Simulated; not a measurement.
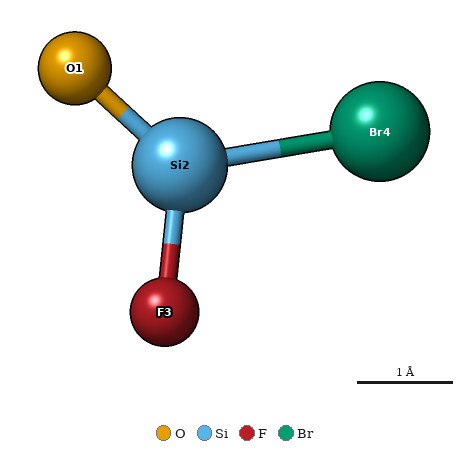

The input geometry (ball-and-stick view, seen on its broad side; atoms are numbered from 1 in the order of the input). Bond lengths as drawn: Br–Si 2.16 Å, F–Si 1.57 Å and O–Si 1.50 Å.

SiBrOF: single-point calculation

System: SiBrOF, SMILES O=[Si](F)Br.
Method: RKS B3LYP-D4/def2-TZVPP.

The geometry is a minimum found at another level. The geometry comes from this level: PBE0-D4/def2-TZVP.

**Input**
```yaml
crystal:
  periodic: [false, false, false]
  atoms:
    - {symbol: O, position_ang: [1.166050, 0.735228, 0.979165]}
    - {symbol: Si, position_ang: [0.168563, -0.006951, 0.132731]}
    - {symbol: F, position_ang: [0.087210, -1.564328, -0.052839]}
    - {symbol: Br, position_ang: [-1.421823, 0.836051, -1.059056]}
basis:
  gaussian: {orbitals: def2-TZVPP}
hamiltonian: {xc: {name: B3LYP}, dispersion: d4}
```

Hardware: 2 threads of Arm Neoverse V2, 23 GiB of memory available, shared host.

Command:
```bash
dft run in.yaml --threads 2 --pin off --events-out ev --progress --plain --max-ram 4352MiB
```

**The program's output**
```
Functional definition: B3LYP
  name "B3LYP"
  cite "Stephens, Devlin, Chabalowski & Frisch, J. Phys. Chem. 98, 11623 (1994) doi:10.1021/j100096a001"
  cite "Becke, Phys. Rev. A 38, 3098 (1988) doi:10.1103/PhysRevA.38.3098"
  cite "Lee, Yang & Parr, Phys. Rev. B 37, 785 (1988) doi:10.1103/PhysRevB.37.785"
  cite "Vosko, Wilk & Nusair, Can. J. Phys. 58, 1200 (1980) doi:10.1139/p80-159"
  parameter a0 = 0.2
  parameter ax = 0.72
  parameter ac = 0.81
  exchange = (1 - a0 - ax)*slater_x + ax*b88_x + a0*exact_x
  correlation = (1 - ac)*vwn_rpa_c + ac*lyp_c
1011 factors; their error is unknown
mean field evaluation 1: about -82684.6044 eV, gradient 7.6e1 eV
mean field evaluation 2: about -82582.7012 eV, gradient 2.0e2 eV
mean field evaluation 4: about -82693.4363 eV, gradient 2.3e1 eV
mean field evaluation 8: about -82694.1118 eV, gradient 1.3e-1 eV
mean field evaluation 16: about -82694.4766 eV, gradient 1.5e-4 eV
mean field -82694.47659505 eV, -3038.9659625386 hartree, gradient 1.2e-5 eV, S^2 0.000000; 0 other end points of the search recorded, 0 dependent functions left out
reference -82694.47680777 eV, -3038.9659703558 hartree; 33, 33 occupied and 119, 119 virtual orbitals, 1011 factors
Total energy: -82694.65556541 eV, -3038.9725395781 hartree
```

**Results in brief**

```csv
quantity,value
outcome,converged
total energy,−82694.6556 eV
mean-field energy,−82694.4768 eV
dispersion energy,−0.1788 eV
SCF solution under orbital rotations,stable
wall time,2.9 s (CPU time 5.6 s)
peak memory,0.34 GiB
```
